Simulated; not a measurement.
# Cs: Eliashberg function

Cs, cubic, space group Im3̄m (No. 229), a = 6.163 Å. Computed with PBE: phonons by linear response on 6 × 6 × 6 wavevectors.

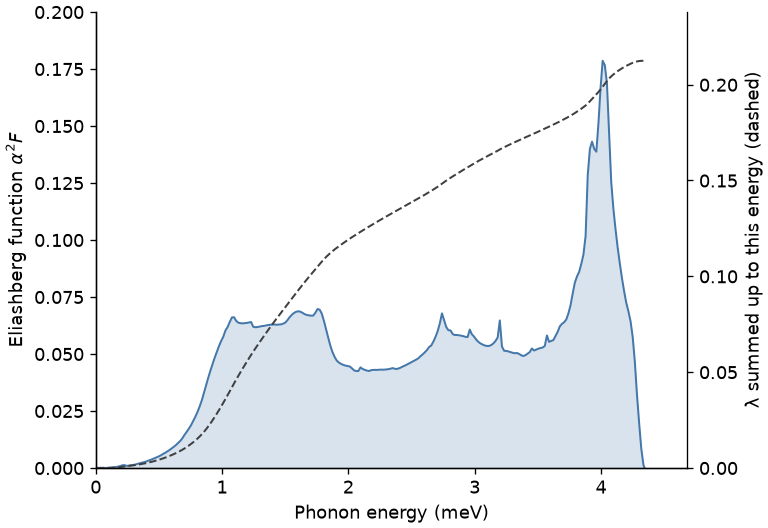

α²F counts the phonons at each energy, weighted by how strongly they scatter electrons at the Fermi level; λ is twice the integral of α²F(ω)/ω. The dashed line ends at λ = 0.21. Phonons under 1.8 meV supply half of it. The logarithmic mean of the phonon energies, weighted by the coupling, is 1.7 meV.

The run (DFPT phonons and electron-phonon coupling, PBE, Cs, 1 atom, k-mesh 6×6×6, cutoff 517 eV, q-mesh 6×6×6) took 3.5 min on 4 threads of AMD EPYC 7R43 (Zen 3), shared host.
